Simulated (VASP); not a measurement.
# VASP on CdBr: levels and jobs varied, part 2 of 3

Aim: see what CdBr gives as the level of theory, the job and the settings change. The cell is invented: other elements were put on sites of a known structure type. It may not be a known or stable phase. Left out of this account: 3 further runs (core levels: it ended without a result to show; density of states: its DOS was misread; orbitals: starting orbitals for a run that is left out).

VASP 6.6.1, plane waves and PAW; the level of theory is named at each step.

So far, pressure (GPa): step 2 (relaxation of the start cell) -0.0205.

### Step 3. Second relaxation

Level of this step: PBE; plane waves and PAW (Cd, Br); invented cell (VASP).

The basis stayed that of the start cell while the cell moved. A rerun from the cell reached resets it; the error of the finite cutoff stays. The mesh changes with the cell too.

Contents of INCAR:

```
SYSTEM = CdBr
PREC = Accurate
ENCUT = 400
EDIFF = 1E-06
NELM = 100
ISMEAR = -1
SIGMA = 0.05
LREAL = .FALSE.
ALGO = Normal
GGA = PE
LORBIT = 11
LWAVE = .FALSE.
LCHARG = .FALSE.
IBRION = 2
NSW = 60
ISIF = 3
EDIFFG = -0.01
```

Contents of POSCAR:

```
CdBr
1.0
    3.7781070879      0.0000000000      0.0000000000
    0.0000000000      3.7781070879      0.0000000000
    0.0000000000      0.0000000000      3.7439679470
Cd Br
1 1
Direct
    0.0000000000      0.0000000000      0.0000000000
    0.5000000000      0.5000000000      0.5000000000
```

Contents of KPOINTS:

```
Automatic mesh
0
Gamma
6 6 6
0 0 0
```

PAW data sets: Cd and Br (PBE family, release 64).

Run with:

```console
mpirun -np 1 vasp_std
```

The log of the run:

```text
[... set-up lines as in an earlier step ...]
 entering main loop
       N       E                     dE             d eps       ncg     rms          rms(c)
DAV:   1     0.106751175371E+03    0.10675E+03   -0.80454E+03  1048   0.104E+03
DAV:   2     0.175584808212E+01   -0.10500E+03   -0.10070E+03  1230   0.281E+02
DAV:   3    -0.302288121446E+01   -0.47787E+01   -0.47543E+01  1155   0.616E+01
DAV:   4    -0.304523705816E+01   -0.22356E-01   -0.22351E-01  1220   0.412E+00
DAV:   5    -0.304534192244E+01   -0.10486E-03   -0.10486E-03  1170   0.271E-01    0.518E+00
DAV:   6    -0.282230348501E+01    0.22304E+00   -0.34165E-01  1300   0.647E+00    0.294E+00
DAV:   7    -0.280453340594E+01    0.17770E-01   -0.64071E-02  1100   0.206E+00    0.118E+00
DAV:   8    -0.280303958351E+01    0.14938E-02   -0.75828E-03  1115   0.114E+00    0.213E-01
DAV:   9    -0.280301191600E+01    0.27668E-04   -0.82242E-04  1205   0.328E-01    0.553E-02
DAV:  10    -0.280302885358E+01   -0.16938E-04   -0.73465E-05  1155   0.105E-01    0.381E-02
DAV:  11    -0.280303539548E+01   -0.65419E-05   -0.15896E-05  1130   0.498E-02    0.954E-03
DAV:  12    -0.280303561387E+01   -0.21839E-06   -0.55066E-07   734   0.703E-03
   1 F= -.28030356E+01 E0= -.27938552E+01  d E =-.280304E+01
 curvature:   0.00 expect dE= 0.000E+00 dE for cont linesearch  0.000E+00
 trial: gam= 0.00000 g(F)=  0.000E+00 g(S)=  0.105E-02 ort = 0.000E+00 (trialstep = 0.100E+01)
 search vector abs. value=  0.105E-02
 bond charge predicted
       N       E                     dE             d eps       ncg     rms          rms(c)
DAV:   1    -0.281704155825E+01   -0.14006E-01   -0.28973E-01  1045   0.643E+00    0.814E-01
DAV:   2    -0.280505683048E+01    0.11985E-01   -0.30507E-02  1080   0.232E+00    0.239E-01
DAV:   3    -0.280382964984E+01    0.12272E-02   -0.37307E-03  1065   0.627E-01    0.201E-01
DAV:   4    -0.280373378096E+01    0.95869E-04   -0.12688E-04  1075   0.113E-01    0.552E-02
DAV:   5    -0.280373052512E+01    0.32558E-05   -0.20781E-05  1150   0.493E-02    0.144E-02
DAV:   6    -0.280373144799E+01   -0.92287E-06   -0.22639E-06   835   0.195E-02
   2 F= -.28037314E+01 E0= -.27946105E+01  d E =-.695834E-03
[...]
3 F= -.28037510E+01 E0= -.27946864E+01  d E =-.715412E-03
[...]
4 F= -.28038004E+01 E0= -.27947127E+01  d E =-.764784E-03
[...]
5 F= -.28038007E+01 E0= -.27947049E+01  d E =-.765097E-03
[...]
6 F= -.28038017E+01 E0= -.27947091E+01  d E =-.766084E-03
[...]
7 F= -.28038013E+01 E0= -.27947110E+01  d E =-.765688E-03
[...]
8 F= -.28038340E+01 E0= -.27947247E+01  d E =-.327297E-04
 ZBRENT: can't locate minimum, use default step
 trial-energy change:   -0.000033  1 .order   -0.000033   -0.000037   -0.000029
 step:   4.3633(harm=  5.0127)  dis= 0.00000  next Energy=    -2.803887 (dE=-0.860E-04)
 bond charge predicted
       N       E                     dE             d eps       ncg     rms          rms(c)
DAV:   1    -0.280468937569E+01   -0.85557E-03   -0.53295E-02  1055   0.208E+00    0.156E-01
DAV:   2    -0.280416328058E+01    0.52610E-03   -0.31041E-04  1075   0.245E-01    0.901E-02
DAV:   3    -0.280388650143E+01    0.27678E-03   -0.31424E-04  1055   0.207E-01    0.222E-02
DAV:   4    -0.280388899777E+01   -0.24963E-05   -0.31115E-05  1055   0.662E-02    0.145E-02
DAV:   5    -0.280388896258E+01    0.35184E-07   -0.94007E-07   555   0.117E-02
   9 F= -.28038890E+01 E0= -.27947428E+01  d E =-.876608E-04
 curvature:  -2.53 expect dE=-0.214E-04 dE for cont linesearch -0.528E-05
 trial: gam=-0.08650 g(F)=  0.516E-64 g(S)=  0.844E-05 ort = 0.862E-05 (trialstep = 0.175E+01)
 search vector abs. value=  0.722E-05
 reached required accuracy - stopping structural energy minimisation
```

Run time: 53 s. Hardware: 1 MPI rank of Intel Xeon Platinum 8488C (Sapphire Rapids), shared host; peak memory 0.16 GiB.

Parts of OUTCAR (step 3):

```text
  LATTYP: Found a simple tetragonal cell.
 ALAT       =     3.7781070879
 C/A-ratio  =     0.9909639563

The static configuration has the point symmetry D_4h.

 Found     40 irreducible k-points:

   k-points           NKPTS =     40   k-points in BZ     NKDIM =     40   number of bands    NBANDS=     13

   dimension x,y,z NGX =    28 NGY =   28 NGZ =   24
   dimension x,y,z NGXF=    56 NGYF=   56 NGZF=   48

   ENCUT  =  400.0 eV  29.40 Ry    5.42 a.u.   6.16  6.16  6.11*2*pi/ulx,y,z

   NELECT =      19.0000    total number of electrons

 E-fermi :   2.3456

 k-point     1 :       0.0000    0.0000    0.0000
  band No.  band energies     occupation
    ...
      6      -5.8202      2.00000
      7      -0.5274      2.00000
      8      -0.5274      2.00000
      9      -0.5115      2.00000
     10      -0.5084      2.00000
     11       8.2357      0.00000
     12       8.2521      0.00000
     13      10.8307      0.00000

 k-point     2 :       0.1667    0.0000    0.0000
  band No.  band energies     occupation
    ...
      6      -5.8178      2.00000
      7      -2.0293      2.00000
      8      -0.3839      2.00000
      9      -0.3660      2.00000
     10       0.9350      2.00000
     11       7.8724      0.00000
     12       8.4245      0.00000
     13      10.1163      0.00000

  Total        0.0060998      0.0060998      0.0166023      0.0000000     -0.0000000      0.0000000
  in kB        0.1850927      0.1850927      0.5037780      0.0000000     -0.0000000      0.0000000
  external PRESSURE =       0.2913211 kB  Pullay stress =       0.0000000 kB

  energy-cutoff  :      400.00
  volume of cell :       52.80
      direct lattice vectors                 reciprocal lattice vectors
     3.754240893  0.000000000  0.000000000     0.266365433  0.000000000  0.000000000
     0.000000000  3.754240893 -0.000000000     0.000000000  0.266365433 -0.000000000
     0.000000000  0.000000000  3.746227228     0.000000000  0.000000000  0.266935223

 POSITION                                       TOTAL-FORCE (eV/Angst)
 -----------------------------------------------------------------------------------
      0.00000      0.00000     -0.00000         0.000000     -0.000000      0.000000
      1.87712      1.87712      1.87311         0.000000      0.000000      0.000000
 -----------------------------------------------------------------------------------
    total drift:                               -0.000000      0.000000      0.000000

  FREE ENERGIE OF THE ION-ELECTRON SYSTEM (eV)
  ---------------------------------------------------
  free  energy   TOTEN  =        -2.8038889626 eV

  energy  without entropy=       -2.7855966602  energy(sigma->0) =       -2.79474281

 total charge
# of ion       s       p       d       tot
------------------------------------------
    1        0.553   0.097   9.548  10.198
    2        1.629   3.151   0.020   4.800
--------------------------------------------------
tot          2.182   3.248   9.567  14.998

[... 2 parts as in an earlier step ...]

[... 7 further parts left out ...]
```

Step by step:

| step | energy less that of the first step (eV) | largest force (eV/Å) | pressure (GPa) | volume (Å³) |
| --- | --- | --- | --- | --- |
| 1 | 0.0000 | 0.0000 | -0.35 | 53.44 |
| 2 | -0.0007 | 0.0000 | -0.12 | 52.99 |
| 3 | -0.0007 | 0.0000 | 0.10 | 52.63 |
| 4 | -0.0008 | 0.0000 | 0.04 | 52.77 |
| 5 | -0.0008 | 0.0000 | 0.00 | 52.82 |
| 6 | -0.0008 | 0.0000 | 0.01 | 52.80 |
| 7 | -0.0008 | 0.0000 | 0.02 | 52.78 |
| 8 | -0.0008 | 0.0000 | 0.01 | 52.79 |
| 9 | -0.0009 | 0.0000 | 0.03 | 52.80 |

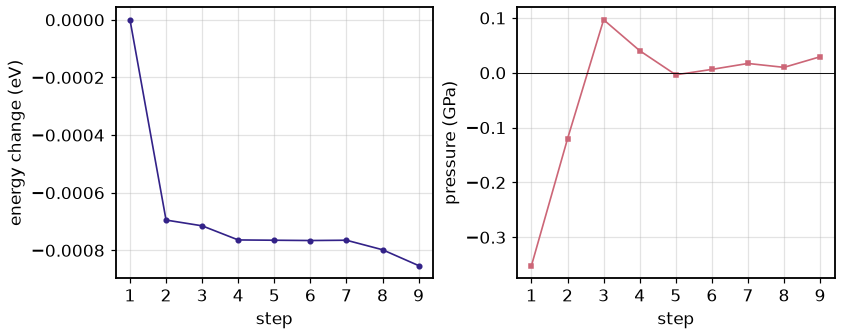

Energy and pressure along the relaxation.

| conventional cell, symmetrised | before | after | change |
| --- | --- | --- | --- |
| a (Å) | 3.778 | 3.752 | -0.7 % |
| b (Å) | 3.778 | 3.752 | -0.7 % |
| c (Å) | 3.744 | 3.752 | +0.2 % |
| volume (Å³/atom) | 26.72 | 26.40 | -1.2 % |

The relaxed structure:

```xyz
2
Lattice="3.7542 0.0000 0.0000 0.0000 3.7542 0.0000 0.0000 0.0000 3.7462" Properties=species:S:1:pos:R:3 pbc="T T T"
Cd    0.0000    0.0000    0.0000
Br    1.8771    1.8771    1.8731
```

This step gave:

```
irreducible k-points            : 40
free energy (TOTEN)             : -2.804 eV
energy at zero smearing         : -2.795 eV
Fermi energy                    : 2.346 eV
pressure                        : 0.02913 GPa
SCF cycles over all ionic steps : 51
```

It ends with forces that vanish by symmetry and a pressure of 0.03 GPa.

### Step 4. Reference run

A single point gives energy, forces and stress at these settings.

Changes to INCAR since step 3:

```diff
@@ -13,5 +13,2 @@
 LCHARG = .FALSE.
-IBRION = 2
-NSW = 60
-ISIF = 3
-EDIFFG = -0.01
+ISIF = 2
```

Contents of POSCAR:

```
CdBr
1.0
    3.7515696700      0.0000000000      0.0000000000
    0.0000000000      3.7515696700      0.0000000000
    0.0000000000      0.0000000000      3.7515696700
Cd Br
1 1
Direct
    0.0000000000      0.0000000000      0.0000000000
    0.5000000000      0.5000000000      0.5000000000
```

KPOINTS is that of step 3.

The relaxed cell was symmetrised before this step.

Run with:

```console
mpirun -np 1 vasp_std
```

The log of the run:

```text
[... set-up lines as in an earlier step ...]
 entering main loop
       N       E                     dE             d eps       ncg     rms          rms(c)
DAV:   1     0.106301746509E+03    0.10630E+03   -0.81837E+03   528   0.105E+03
DAV:   2     0.145148513663E+01   -0.10485E+03   -0.10135E+03   615   0.285E+02
DAV:   3    -0.301775337777E+01   -0.44692E+01   -0.44446E+01   560   0.606E+01
DAV:   4    -0.303697903717E+01   -0.19226E-01   -0.19203E-01   605   0.402E+00
DAV:   5    -0.303706736480E+01   -0.88328E-04   -0.88324E-04   565   0.259E-01    0.532E+00
DAV:   6    -0.282076955904E+01    0.21630E+00   -0.33317E-01   664   0.648E+00    0.300E+00
DAV:   7    -0.280356329776E+01    0.17206E-01   -0.64434E-02   540   0.206E+00    0.120E+00
DAV:   8    -0.280214599592E+01    0.14173E-02   -0.75711E-03   550   0.115E+00    0.209E-01
DAV:   9    -0.280211628966E+01    0.29706E-04   -0.76051E-04   580   0.324E-01    0.571E-02
DAV:  10    -0.280213645369E+01   -0.20164E-04   -0.73419E-05   575   0.102E-01    0.370E-02
DAV:  11    -0.280214296078E+01   -0.65071E-05   -0.14642E-05   545   0.488E-02    0.894E-03
DAV:  12    -0.280214315410E+01   -0.19332E-06   -0.45281E-07   373   0.673E-03
   1 F= -.28021432E+01 E0= -.27929918E+01  d E =-.183027E-01
```

The job ended after 5.8 s (1 MPI rank; peak memory 0.14 GiB).

From OUTCAR (step 4):

```text
  LATTYP: Found a simple cubic cell.
 ALAT       =     3.7515696700

 Subroutine GETGRP returns: Found 48 space group operations
 (whereof 48 operations were pure point group operations)

The static configuration has the point symmetry O_h .

 Found     20 irreducible k-points:

   k-points           NKPTS =     20   k-points in BZ     NKDIM =     20   number of bands    NBANDS=     13

   dimension x,y,z NGX =    24 NGY =   24 NGZ =   24
   dimension x,y,z NGXF=    48 NGYF=   48 NGZF=   48

   ENCUT  =  400.0 eV  29.40 Ry    5.42 a.u.   6.12  6.12  6.12*2*pi/ulx,y,z

   NELECT =      19.0000    total number of electrons

 E-fermi :   2.3456

 k-point     1 :       0.0000    0.0000    0.0000
  band No.  band energies     occupation
    ...
      6      -5.8200      2.00000
      7      -0.5209      2.00000
      8      -0.5209      2.00000
      9      -0.5209      2.00000
     10      -0.5115      2.00000
     11       8.2440      0.00000
     12       8.2440      0.00000
     13      10.8396      0.00000

 k-point     2 :       0.1667    0.0000    0.0000
  band No.  band energies     occupation
    ...
      6      -5.8176      2.00000
      7      -2.0256      2.00000
      8      -0.3776      2.00000
      9      -0.3776      2.00000
     10       0.9352      2.00000
     11       7.8777      0.00000
     12       8.4209      0.00000
     13      10.1301      0.00000

  Total        0.0010762      0.0010762      0.0010762     -0.0000000      0.0000000     -0.0000000
  in kB        0.0326575      0.0326575      0.0326575     -0.0000000      0.0000000     -0.0000000
  external PRESSURE =       0.0326575 kB  Pullay stress =       0.0000000 kB

  energy-cutoff  :      400.00
  volume of cell :       52.80
      direct lattice vectors                 reciprocal lattice vectors
     3.751569670  0.000000000  0.000000000     0.266555092  0.000000000  0.000000000
     0.000000000  3.751569670  0.000000000     0.000000000  0.266555092  0.000000000
     0.000000000  0.000000000  3.751569670     0.000000000  0.000000000  0.266555092

 POSITION                                       TOTAL-FORCE (eV/Angst)
 -----------------------------------------------------------------------------------
      0.00000      0.00000      0.00000         0.000000      0.000000      0.000000
      1.87578      1.87578      1.87578         0.000000      0.000000      0.000000
 -----------------------------------------------------------------------------------
    total drift:                                0.000000      0.000000     -0.000000

  FREE ENERGIE OF THE ION-ELECTRON SYSTEM (eV)
  ---------------------------------------------------
  free  energy   TOTEN  =        -2.8021431541 eV

  energy  without entropy=       -2.7838404642  energy(sigma->0) =       -2.79299181

 total charge
# of ion       s       p       d       tot
------------------------------------------
    1        0.553   0.097   9.547  10.197
    2        1.629   3.151   0.020   4.800
--------------------------------------------------
tot          2.182   3.248   9.567  14.997

[... 7 further parts left out ...]
```

This step gave:

```yaml
scf_cycles: 12
irreducible_k_points: 20
symmetry_operations: 48
free_energy_toten: -2.802 eV
energy_at_zero_smearing: -2.793 eV
pressure: 0.003266 GPa
```

The pressure is 0.00 GPa and the largest force 0.000 eV/Å.

### Step 5. Self-consistent run (PBEsol, atoms displaced), changed input

This step: PBEsol, spin-polarised from a ferromagnetic start; plane waves and PAW (Cd, Br); invented cell (VASP 6.6.1).

A single point gives energy, forces and stress at these settings. PBEsol restores the gradient expansion of exchange and is tuned for the cells of solids. Some settings are moved from the usual, to see what they do.

Contents of INCAR:

```
SYSTEM = CdBr
PREC = Accurate
ENCUT = 400
EDIFF = 1E-06
NELM = 100
ISMEAR = 1
SIGMA = 0.1
LREAL = .FALSE.
ALGO = VeryFast
GGA = PS
ISPIN = 2
MAGMOM = 0.5 0
LORBIT = 11
LWAVE = .FALSE.
LCHARG = .FALSE.
ISIF = 2
ISYM = 3
```

Contents of POSCAR:

```
CdBr
1.0
    3.7515696700      0.0000000000      0.0000000000
    0.0000000000      3.7515696700      0.0000000000
    0.0000000000      0.0000000000      3.7515696700
Cd Br
1 1
Direct
   -0.0077030000     -0.0078920000     -0.0015210000
    0.5003420000      0.4960110000      0.5064770000
```

KPOINTS is that of step 4.

Run with:

```console
mpirun -np 1 vasp_std
```

The log of the run:

```text
[banner, memory and clock lines left out]
running    1 mpi-ranks, on    1 nodes
[...]
|                                                                             |
|               ----> ADVICE to this user running VASP <----                  |
|                                                                             |
|     You enforced a specific xc type in the INCAR file but a different       |
|     [... a line on the potential file left out ...]
|     I HOPE YOU KNOW WHAT YOU ARE DOING!                                     |
|                                                                             |

 LDA part: xc-table for (Slater+PW92), standard interpolation
 POSCAR, INCAR and KPOINTS ok, starting setup
[...]
entering main loop
       N       E                     dE             d eps       ncg     rms          rms(c)
RMM:   1     0.202657390563E+03    0.20266E+03   -0.56536E+03  2912   0.902E+02
RMM:   2     0.462799594954E+02   -0.15638E+03   -0.16104E+03  2912   0.260E+02
RMM:   3     0.714089732985E+01   -0.39139E+02   -0.39629E+02  2912   0.124E+02
RMM:   4    -0.142119280505E+01   -0.85621E+01   -0.75235E+01  2912   0.575E+01
[...]
RMM:  10    -0.356427351803E+01   -0.72164E-03   -0.68221E-03  6911   0.325E-01
RMM:  11    -0.356435805509E+01   -0.84537E-04   -0.81607E-04  6912   0.129E-01
RMM:  12    -0.356438563060E+01   -0.27576E-04   -0.27329E-04  6738   0.581E-02 -----------------------------------------------------------------------------
|                     _     ____    _    _    _____     _                     |
|                    | |   |  _ \  | |  | |  / ____|   | |                    |
|                    | |   | |_) | | |  | | | |  __    | |                    |
|                    |_|   |  _ <  | |  | | | | |_ |   |_|                    |
|                     _    | |_) | | |__| | | |__| |    _                     |
|                    (_)   |____/   \____/   \_____|   (_)                    |
|                                                                             |
|                                                                             |
|     internal error in CHECK_FULL_KPOINTS: KPOINTS_FULL not properly         |
|     initialised                                                             |
|                                                                             |
|     If you are not a developer, you should not encounter this problem.      |
|     Please submit a bug report.                                             |
|                                                                             |

1
```

Run time: 25 s. Hardware: 1 MPI rank.

The run ended with an error.

VASP's message: “internal error in CHECK_FULL_KPOINTS: KPOINTS_FULL not properly initialised”. No number of this run is used.

ISYM = 3 is meant for hybrids and fails here together with this job; the default ISYM avoids it.

(Part 2 of 3 ends here.)

[Lines on the potential files, build, host, timing and source positions are cut from VASP's logs without a mark.]

[Logs are printed without paths, hosts, clocks, repeated set-up lines and the standing remarks that a program may print on its own settings, such as how far it seeks lower states.]

[Hosts, paths, dates, database ids (printed as entryN), source tags and the programs' standing remarks are cut or masked in the printed files.]

[A measured line is paired with the nearest computed mode of its activity, which favours agreement.]

[In band tables of VASP the shares of atoms and orbitals are scaled to a sum of 1 inside the atoms' spheres.]
